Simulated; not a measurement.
## Magnetic state of Ta2CoO6 from several starts

Does Ta2CoO6 prefer parallel or opposed moments?

Calculated with an electronic-structure code; PBEsol with U = 3.5 eV on Co d; plane-wave spin-polarised DFT, collinear, default PAW files, self-consistent single point.

## 1. The structure

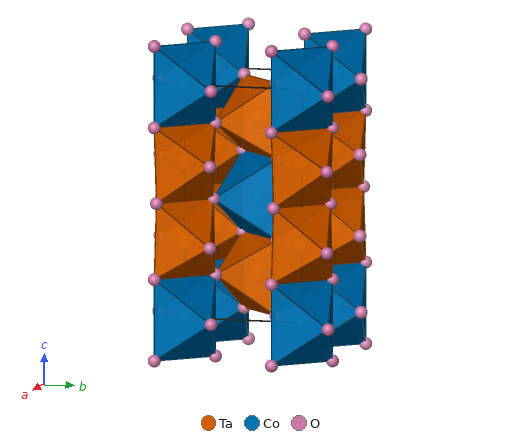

The cell as given, slightly off an axis (tantalum orange, cobalt blue, oxygen pink). Some periodic images of atoms are drawn too.

## 2. Start 1: ferro ++

A self-consistent run from these starting moments shows which magnetic state they lead to.

All moments start parallel, the simplest order.

input.yaml

```yaml
crystal:
  lattice:
    - [4.7358, 0.0, 0.0]
    - [0.0, 4.7358, 0.0]
    - [0.0, 0.0, 9.1708]
  atoms:
    - { symbol: Ta, position: [0.0, 0.0, 0.3304] }
    - { symbol: Ta, position: [0.5, 0.5, 0.8304] }
    - { symbol: Ta, position: [0.5, 0.5, 0.1696] }
    - { symbol: Ta, position: [0.0, 0.0, 0.6696] }
    - { symbol: Co, position: [0.0, 0.0, 0.0], spin: 3.0 }
    - { symbol: Co, position: [0.5, 0.5, 0.5], spin: 3.0 }
    - { symbol: O, position: [0.3109, 0.3109, 0.0] }
    - { symbol: O, position: [0.1891, 0.8109, 0.5] }
    - { symbol: O, position: [0.6891, 0.6891, 0.0] }
    - { symbol: O, position: [0.8109, 0.1891, 0.5] }
    - { symbol: O, position: [0.2967, 0.2967, 0.3255] }
    - { symbol: O, position: [0.2033, 0.7967, 0.8255] }
    - { symbol: O, position: [0.7033, 0.7033, 0.3255] }
    - { symbol: O, position: [0.7967, 0.2033, 0.8255] }
    - { symbol: O, position: [0.7967, 0.2033, 0.1745] }
    - { symbol: O, position: [0.7033, 0.7033, 0.6745] }
    - { symbol: O, position: [0.2033, 0.7967, 0.1745] }
    - { symbol: O, position: [0.2967, 0.2967, 0.6745] }
magnetization:
  spin_polarized: true
kpoints:
  mp_grid: { grid: [8, 8, 4] }
hamiltonian:
  xc: pbesol
  hubbard: { sites: [{ species: Co, l: d, u_eff: 3.5 }] }
scf:
  occupations: { method: fermi_dirac, width: 0.1 }
checkpoint:
  write: ground.run
  compress: false
  write_wavefunctions: false
  write_every: 100000
```

On the command line:

```
$ dft run input.yaml --threads 32 --pin off --max-ram 92160MiB --backend cuda --events-out ev --progress --plain --runs-dir out --max-vram 78GiB
```

Numbers of over 12 decimals in the logs are rounded to 6 here.

Log:

```text
Ta: projections on atomic orbitals take those of the free atom [Kr 4d10 4f14] 5s2 5p6 5d3 6s2, of charge +0.00 (hamiltonian.pseudopotentials.projection_atoms); the dataset's partial waves leave at most 6.0e-5 of an orbital's norm unspanned inside its sphere
Co: projections on atomic orbitals take those of the free atom [Ne] 3s2 3p6 3d7 4s2, of charge +0.00 (hamiltonian.pseudopotentials.projection_atoms); the dataset's partial waves leave at most 1.4e-6 of an orbital's norm unspanned inside its sphere
O: projections on atomic orbitals take those of the free atom [He] 2s2 2p4, of charge +0.00 (hamiltonian.pseudopotentials.projection_atoms); the dataset's partial waves leave at most 1.9e-8 of an orbital's norm unspanned inside its sphere
Engine: dft, aarch64-unknown-linux-gnu
Pseudopotentials: kind: paw
Pseudopotential: Ta, paw, valence charge 13, recommended cutoff 420 eV (normal), Ta.paw
Pseudopotential: Co, paw, valence charge 17, recommended cutoff 420 eV (normal), Co.paw
Pseudopotential: O, paw, valence charge 6, recommended cutoff 420 eV (normal), O.paw
Functional definition: PBEsol
  exchange = pbesol_x
  correlation = pbesol_c
concurrent solve slots: 30 of 32 are kept, ahead of what memory takes: no pass of the eigensolver takes more rounds on 30
[...]
Crystal: 18 atoms, lattice volume = 205.681 Å³
Basis set: ecut = 420 eV, 4031 PW (Γ)
Bands: 100, of which v1, the nominal top of the filled ones, is band 79 counted from 1 (78 counted from 0)
Symmetry: 16 space group operations
Space group: P42/mnm (ITA 136), of the structure as read, at distance tolerance 5.9e-5 Å
Magnetic group: BNS 136.495 (UNI 1155), of the structure as read, at distance tolerance 5.9e-5 Å
k-points: 45 of 256
Non-local potential: Ta, projectors of the file, l = 0: 3, l = 1: 2, l = 2: 2, l = 3: 1
Non-local potential: Co, projectors of the file, l = 0: 3, l = 1: 2, l = 2: 3, l = 3: 1
Non-local potential: O, projectors of the file, l = 0: 2, l = 1: 2, l = 2: 1
PAW form: soft (Blöchl's): semilocal exchange-correlation on the pseudo side does not see the compensation charge
PAW frozen core: Ta, regenerated for the run's functional, and the local potential with it (the file was generated under x = pbe(κ = 0.804, μ = 0.219515), c = pbe(β = 0.066725))
PAW frozen core: Co, regenerated for the run's functional, and the local potential with it (the file was generated under x = pbe(κ = 0.804, μ = 0.219515), c = pbe(β = 0.066725))
PAW frozen core: O, regenerated for the run's functional, and the local potential with it (the file was generated under x = pbe(κ = 0.804, μ = 0.219515), c = pbe(β = 0.066725))
PAW one-centre angular grid: Ta, 590 points (default); XC on 64 Gauss nodes
PAW one-centre angular grid: Co, 590 points (default); XC on 64 Gauss nodes
PAW one-centre angular grid: O, 110 points (default); XC on 64 Gauss nodes
Initial density: superposition of atomic densities (chi_scale 0.1, normalization cell, long waves kept (reshape's long-wave potential 0.00 eV rms))
Starting moments: Σ|m| = 6 μB on 2 of 18 sites
Initial wavefunctions: pseudopotential atomic-orbital guess
[...]
Functional: x = pbesol(κ = 0.804, μ = 0.123457), c = pbesol(β = 0.046)
SCF iter   1: F=—  HF=-56157.324604 eV  |F-HF|=—  |Δ(HF+E_count)|=         —  Δρ=1.90e-1 (↑4.74e-2 ↓1.90e-1)  dr2=9.79e1  dr2_m=1.08e1  M=3.858 μB ∫|m|=3.882 μB  β_m=0.30  ethr=3.10e-3  ⟨swp⟩=5.8  Hψ=31618  notcnv=0  defer=55
preconditioner: auto → Kerker (q_TF=auto, 2.611 Å⁻¹)  [metal: Δε(μ)=0.001 eV  Ē_g=11.488 eV  σ=0.100 eV  W_gap=0.00  n_scr=54 (ndim 8)  ℏωp=27.2 eV  f_vac=0.000  D(μ)=10.18/eV (n_scr^D=92)]
spin=Collinear: Kerker preconditioning applied to the charge; magnetization (m = ρ↑ − ρ↓) channel mixes plain (no charge-response kernel on spin).
SCF iter   2: F=—  HF=-56151.538699 eV  |F-HF|=—  |Δ(HF+E_count)|=    5.79e0  Δρ=6.47e-2 (↑3.13e-2 ↓6.47e-2)  dr2=7.48e0  dr2_m=1.27e0  M=6.000 μB ∫|m|=6.062 μB  β_m=1.00  ethr=3.10e-3  ⟨swp⟩=3.1  Hψ=20050  notcnv=0  defer=1023
[...]
SCF iter   4: F=—  HF=-56151.479846 eV  |F-HF|=—  |Δ(HF+E_count)|=   8.35e-1  Δρ=1.71e-2 (↑1.32e-2 ↓1.71e-2)  dr2=1.01e0  dr2_m=1.02e-1  M=5.999 μB ∫|m|=6.066 μB  β_m=0.30  ethr=1.69e-3  ⟨swp⟩=2.1  Hψ=17955  notcnv=0  defer=513
Mixer restart at iter 4: flushing history
spin-set hold released at iteration 4 (site moments contracting): the magnetisation degrees of freedom join the quasi-Newton model from the next iteration; the mixer history was flushed
SCF iter   5: F=—  HF=-56151.950330 eV  |F-HF|=—  |Δ(HF+E_count)|=   4.70e-1  Δρ=1.32e-2 (↑6.33e-3 ↓1.32e-2)  dr2=2.67e-1  dr2_m=1.05e-1  M=6.000 μB ∫|m|=6.081 μB  β_m=0.54  ethr=6.38e-4  ⟨swp⟩=2.0  Hψ=16192  notcnv=0  defer=694
[...]
SCF iter  15: F=-56153.007382 eV  HF=-56153.007382 eV  |F-HF|=1.40e-9  |Δ(HF+E_count)|=   5.21e-8  Δρ=1.57e-6 (↑1.19e-6 ↓1.57e-6)  dr2=1.49e-8  dr2_m=2.99e-10  M=6.000 μB ∫|m|=6.063 μB  ethr=6.33e-11  ⟨swp⟩=2.6  Hψ=16734  notcnv=0
SCF 1 converged in 15 iterations: F = -56153.007382 eV  dr2 = 1.49e-8
  greatest PAW one-centre occupation: 1.004 electrons in one spin orbital (limit 2), on the Co atom at site 4 (counted from 0), in its partial waves of l = 1
concurrent solve slots: 30 of 32 are kept, ahead of what memory takes: no pass of the eigensolver takes more rounds on 30
[...]
Symmetry: 8 space group operations
k-points: 75 of 256
[...]
Starting moments: Σ|m| = 6 μB on 2 of 18 sites; this step starts from the density that it was given
[...]
iter 1 solved again at ethr=9.36e-12 eV; its pass at ethr=6.33e-7 eV (dr2=1.48e-8 eV) is discarded
SCF iter   1: F=—  HF=-56153.007382 eV  |F-HF|=—  |Δ(HF+E_count)|=         —  Δρ=1.59e-6 (↑1.22e-6 ↓1.59e-6)  dr2=1.50e-8  dr2_m=2.91e-10  M=6.000 μB ∫|m|=6.063 μB  ethr=9.36e-12  ⟨swp⟩=1.0  Hψ=68586  notcnv=0
preconditioner: auto → Resta (q_TF=auto, 2.611 Å⁻¹)  ε∞=6.7  [insulator: Δε(μ)=2.640 eV  Ē_g=11.359 eV  σ=0.100 eV  W_gap=1.00  n_scr=54 (ndim 8)  ℏωp=27.2 eV  f_vac=0.035  D(μ)=0.00/eV (n_scr^D=0)  ε∞_Penn≈6.7]
spin=Collinear: Resta preconditioning applied to the charge; magnetization (m = ρ↑ − ρ↓) channel mixes plain (no charge-response kernel on spin).
SCF iter   2: F=—  HF=-56153.007381 eV  |F-HF|=—  |Δ(HF+E_count)|=   7.63e-8  Δρ=1.17e-5 (↑9.98e-6 ↓1.17e-5)  dr2=9.14e-7  dr2_m=8.67e-9  M=6.000 μB ∫|m|=6.063 μB  ethr=6.33e-7  ⟨swp⟩=1.0  Hψ=40050  notcnv=0
SCF iter   3: F=-56153.007381 eV  HF=-56153.007381 eV  |F-HF|=2.34e-8  |Δ(HF+E_count)|=   6.84e-8  Δρ=2.30e-6 (↑2.16e-6 ↓2.30e-6)  dr2=2.41e-8  dr2_m=7.55e-10  M=6.000 μB ∫|m|=6.063 μB  ethr=6.33e-11  ⟨swp⟩=1.7  Hψ=31986  notcnv=0
an SCF along what the orbitals of the run's state read of its open shells (or to have them read: on a GPU, or by another smearing), with 8 of the crystal's symmetry operations given up (75 k-points in place of 45), reached no lower state that the run goes on to. This is no proof of a minimum
concurrent solve slots: 28 of 32 are kept, ahead of what memory takes: no pass of the eigensolver takes more rounds on 28
[...]
iter 1 solved again at ethr=9.36e-12 eV; its pass at ethr=6.33e-7 eV (dr2=1.48e-8 eV) is discarded
SCF iter   1: F=—  HF=-56153.007382 eV  |F-HF|=—  |Δ(HF+E_count)|=         —  Δρ=1.59e-6 (↑1.22e-6 ↓1.59e-6)  dr2=1.50e-8  dr2_m=2.91e-10  M=6.000 μB ∫|m|=6.063 μB  ethr=9.36e-12  ⟨swp⟩=1.0  Hψ=49488  notcnv=0
[...]
SCF iter   2: F=—  HF=-56153.007381 eV  |F-HF|=—  |Δ(HF+E_count)|=   1.21e-7  Δρ=1.05e-5 (↑8.70e-6 ↓1.05e-5)  dr2=6.97e-7  dr2_m=8.44e-9  M=6.000 μB ∫|m|=6.063 μB  ethr=6.33e-7  ⟨swp⟩=1.0  Hψ=28836  notcnv=0
SCF iter   3: F=-56153.007381 eV  HF=-56153.007381 eV  |F-HF|=2.21e-8  |Δ(HF+E_count)|=   1.13e-7  Δρ=2.24e-6 (↑2.06e-6 ↓2.24e-6)  dr2=2.30e-8  dr2_m=7.47e-10  M=6.000 μB ∫|m|=6.063 μB  ethr=6.33e-11  ⟨swp⟩=1.2  Hψ=22429  notcnv=0
an SCF along what the orbitals of the run's state read of its open shells (or to have them read: on a GPU, or by another smearing), with 8 of the crystal's symmetry operations given up (54 k-points in place of 45), reached no lower state that the run goes on to. This is no proof of a minimum
SCF converged after 15 iterations
Magnetization: 6.0000 μB (82.0000 up, 76.0000 down)
Absolute magnetization: 6.0600 μB (∫|ρ↑−ρ↓|, with the PAW one-centre terms)
Spin contamination: 0.0148 ħ² per cell (⟨S²⟩ above its minimum at these occupations)
Per-site moments (μB) at R_I (Å): [(0.012255, 0.814418), (0.012255, 0.814418), (0.012255, 0.814418), (0.012255, 0.814418), (2.562312, 0.858921), (2.562312, 0.858921), (0.029011, 0.827384), (0.029011, 0.827384), (0.029011, 0.827384), (0.029011, 0.827384), (0.034542, 0.814418), (0.034542, 0.814418), (0.034542, 0.814418), (0.034542, 0.814418), (0.034542, 0.814418), (0.034542076684 [...]
Free energy (F): -56153.007382 eV
Harris-Foulkes:  -56153.007382 eV  (|F-HF|=1.40e-9)
Internal energy: -56153.007378 eV  (E = F + TS)
E sigma→0 (E₀):  -56153.007380 eV
Entropy (-TS):   -0.000003 eV (-0.000 meV/atom)
Fermi energy:    11.207388 eV
--- Per-component energies (eV) ---
  E_band       = -1548.702671
  E_kinetic    = 4428.760548
  E_local      = -14715.871946  (includes V_loc(G=0)·N_el)
  E_nonlocal   = 1580.479392
  E_hartree    = 5687.162703
  E_xc         = -2041.932514
  E_vxc        = -2325.168076  (∫ρ·V_xc dr)
  E_hubbard    = 1.194171  (on-site DFT+U / exact-exchange correction)
  E_vhub       = -22.973272  (the Hubbard potential's part of the band-sum identity)
  E_paw        = -37889.944480  (= ΣΔE_a)
  E_vpaw       = -1868.284290  (= ΣTr[D̂ρ^β])
  E_aug_tail   = 0.029413  (compensation charges beyond the density's cutoff)
  E_ewald      = -13204.539546
  E_core_change = 1.654879  (= ΣΔE_core)
  E_smearing   = -0.000003  (= −TS)
  E_closure    = 0.000000  (closes the sum)
  Σ components = -56153.007382   (vs F -56153.007382, Δ=0.00e0)
Occupation matrices written to <dir>
```

The job ended after 19 s (1 × NVIDIA GB200 with 32 threads of Arm Neoverse V2, shared host; peak memory 4.8 GiB; 4.4 min of CPU time).

The column dr2 measures how far the density is from self-consistency, as an energy; F and HF (Harris–Foulkes) agree once it is small.

Site moment by atom:

| atom | site moment (μB) |
| --- | --- |
| Ta1 | 0.01 |
| Ta2 | 0.01 |
| Ta3 | 0.01 |
| Ta4 | 0.01 |
| Co5 | 2.56 |
| Co6 | 2.56 |
| O7 | 0.03 |
| O8 | 0.03 |
| O9 | 0.03 |
| O10 | 0.03 |
| O11 | 0.03 |
| O12 | 0.03 |
| O13 | 0.03 |
| O14 | 0.03 |
| O15 | 0.03 |
| O16 | 0.03 |
| O17 | 0.03 |
| O18 | 0.03 |

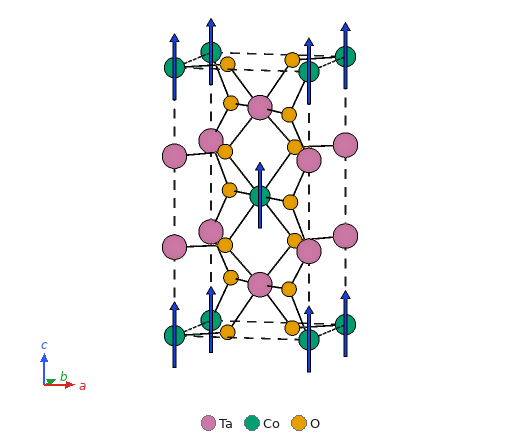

Site moment as arrows, the longest 2.56 μB. Up and down stand for the sign. Arrows give size and sign along the axis of quantisation, drawn up and down the page. Some periodic images of atoms are drawn too.

The run ends ferromagnetic, with moments up to 2.56 μB.

## 3. Run 2 (antiferro +−)

Now an order with opposed moments, at the same cutoff and smearing.

To compare like with like, the orbital state of the lowest run so far is carried over.

input.yaml: that of step 2 with these lines changed.

```diff
@@ -11,3 +11,3 @@
     - { symbol: Co, position: [0.0, 0.0, 0.0], spin: 3.0 }
-    - { symbol: Co, position: [0.5, 0.5, 0.5], spin: 3.0 }
+    - { symbol: Co, position: [0.5, 0.5, 0.5], spin: -3.0 }
     - { symbol: O, position: [0.3109, 0.3109, 0.0] }
@@ -30,5 +30,38 @@
   xc: pbesol
-  hubbard: { sites: [{ species: Co, l: d, u_eff: 3.5 }] }
+  hubbard:
+    occupation_matrices:
+      a4_more:
+        matrix:
+          - [0.9931, 0.0, 0.0, 0.0, 0.0017]
+          - [0.0, 0.9932, 0.003, 0.0, 0.0]
+          - [0.0, 0.003, 0.9932, 0.0, 0.0]
+          - [0.0, 0.0, 0.0, 0.9974, 0.0]
+          - [0.0017, 0.0, 0.0, 0.0, 0.9863]
+      a4_less:
+        matrix:
+          - [0.5018, 0.0, 0.0, 0.0, 0.4208]
+          - [0.0, 0.5645, 0.4256, 0.0, 0.0]
+          - [0.0, 0.4256, 0.5645, 0.0, 0.0]
+          - [0.0, 0.0, 0.0, 0.0432, 0.0]
+          - [0.4208, 0.0, 0.0, 0.0, 0.609]
+      a5_more:
+        matrix:
+          - [0.9931, 0.0, 0.0, 0.0, -0.0017]
+          - [0.0, 0.9932, -0.003, 0.0, 0.0]
+          - [0.0, -0.003, 0.9932, 0.0, 0.0]
+          - [0.0, 0.0, 0.0, 0.9974, 0.0]
+          - [-0.0017, 0.0, 0.0, 0.0, 0.9863]
+      a5_less:
+        matrix:
+          - [0.5018, 0.0, 0.0, 0.0, -0.4208]
+          - [0.0, 0.5645, -0.4256, 0.0, 0.0]
+          - [0.0, -0.4256, 0.5645, 0.0, 0.0]
+          - [0.0, 0.0, 0.0, 0.0432, 0.0]
+          - [-0.4208, 0.0, 0.0, 0.0, 0.609]
+    sites:
+      - { site: 4, l: d, u_eff: 3.5, starting_ns: [{ spin: up, occupation_matrix: a4_more }, { spin: down, occupation_matrix: a4_less }] }
+      - { site: 5, l: d, u_eff: 3.5, starting_ns: [{ spin: up, occupation_matrix: a5_less }, { spin: down, occupation_matrix: a5_more }] }
 scf:
   occupations: { method: fermi_dirac, width: 0.1 }
+  lower_state_search: "off"
 checkpoint:
```

Log:

```text
[...]
device memory: the entry about to start is reckoned to put 21.6 GiB on a device that reports 118.7 GiB free (of which the cap on the GPU budget leaves the run 78.0 GiB)
GPU FFT provider: cuFFT
GPU libraries: cuBLAS 13.8.1, cuFFT 12.4.0, cuSOLVER 12.3.2
GPU matrix products: emulated (plane waves: as basis.precision tells), large ones in fixed point in workspaces of 1.00 GiB
Crystal: 18 atoms, lattice volume = 205.681 Å³
Basis set: ecut = 420 eV, 4031 PW (Γ)
Bands: 100, of which v1, the nominal top of the filled ones, is band 79 counted from 1 (78 counted from 0)
Symmetry: 8 space group operations
[...]
k-points: 63 of 256
[...]
Starting moments: Σ|m| = 6 μB on 2 of 18 sites
Starting magnetic order: altermagnet, d-wave, planar spin-momentum locking; spin-degenerate planes through Γ normal to [0 1 0], [1 0 0] of the run's lattice
[...]
GPU buffer pool allocated for 65536 grid points (all kernels)
GPU transforms: local potential and band sums: pruned to the plane-wave sphere, on 32×32×64
[...]
SCF iter   1: F=—  HF=-56157.516747 eV  |F-HF|=—  |Δ(HF+E_count)|=         —  Δρ=9.45e-2 (↑9.45e-2 ↓9.45e-2)  dr2=4.94e1  dr2_m=3.45e0  M=0.000 μB ∫|m|=4.939 μB  β_m=0.30  ethr=3.10e-3  ⟨swp⟩=5.0  Hψ=41590  notcnv=0  defer=771
[...]
SCF iter  14: F=-56153.006714 eV  HF=-56153.006714 eV  |F-HF|=4.70e-9  |Δ(HF+E_count)|=   4.94e-8  Δρ=2.27e-6 (↑2.26e-6 ↓2.27e-6)  dr2=2.10e-8  dr2_m=2.34e-9  M=-0.000 μB ∫|m|=5.982 μB  ethr=6.33e-11  ⟨swp⟩=3.0  Hψ=32044  notcnv=0
SCF 1 converged in 14 iterations: F = -56153.006714 eV  dr2 = 2.10e-8
[...]
SCF converged after 14 iterations
Magnetization: -0.0000 μB (79.0000 up, 79.0000 down)
Absolute magnetization: 5.9788 μB (∫|ρ↑−ρ↓|, with the PAW one-centre terms)
[...]
Per-site moments (μB) at R_I (Å): [(-0.010145, 0.814418), (0.010145, 0.814418), (0.010145, 0.814418), (-0.010145, 0.814418), (2.561570, 0.858921), (-2.561571, 0.858921), (0.027419, 0.827384), (-0.027419, 0.827384), (0.027419, 0.827384), (-0.027419, 0.827384), (-0.027175, 0.814418), (0.027175, 0.814418), (-0.027175, 0.814418), (0.027175, 0.814418), (0.027175, 0.814418), (-0.027175, 0.814418), (0.027175, 0.814418), (-0.027175, 0.814418)]
Free energy (F): -56153.006714 eV
[...]
Internal energy: -56153.006711 eV  (E = F + TS)
E sigma→0 (E₀):  -56153.006712 eV
Entropy (-TS):   -0.000003 eV (-0.000 meV/atom)
Fermi energy:    11.212978 eV
[...]
--- Specified on-site occupations, and those of the state reported ---
  electrons in the specified blocks: 14.4924 specified, 14.4928 found
  site 4 (l=d) ↓: largest change of an orbital's occupation 0.0006; electrons 2.2830 specified, 2.2835 found; spectral distance 0.0005
  site 5 (l=d) ↑: largest change of an orbital's occupation 0.0006; electrons 2.2830 specified, 2.2835 found; spectral distance 0.0005
[...]
Occupation matrices written to <dir>
```

The job ended after 2.9 s (1 × NVIDIA GB200 with 32 threads; peak memory 1.4 GiB; 12 s of CPU time).

Site moment by atom:

| atom | site moment (μB) |
| --- | --- |
| Ta1 | -0.01 |
| Ta2 | 0.01 |
| Ta3 | 0.01 |
| Ta4 | -0.01 |
| Co5 | 2.56 |
| Co6 | -2.56 |
| O7 | 0.03 |
| O8 | -0.03 |
| O9 | 0.03 |
| O10 | -0.03 |
| O11 | -0.03 |
| O12 | 0.03 |
| O13 | -0.03 |
| O14 | 0.03 |
| O15 | 0.03 |
| O16 | -0.03 |
| O17 | 0.03 |
| O18 | -0.03 |

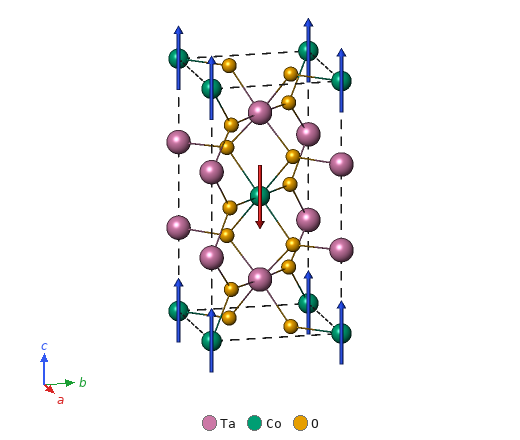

Site moment as arrows, the longest 2.56 μB. Up and down stand for the sign. Arrows give size and sign along the axis of quantisation, drawn up and down the page. The two directions have two colours. Some periodic images of atoms are drawn too.

The run ends antiferromagnetic, with moments up to 2.56 μB.

(Continued in part 2 of 3.)

[Logs and program files are shortened in this print: banners, set-up blocks, solver, clock and traceback lines can be left out without a mark of their own.]

[Logs are printed without paths, hosts, clocks, repeated set-up lines and the standing remarks that a program may print on its own settings, such as how far it seeks lower states.]

[Hosts, paths, dates, database ids (printed as entryN), source tags and the programs' standing remarks are cut or masked in the printed files.]

[Where a cell is said to come from a database of computed structures, the database is the Materials Project.]
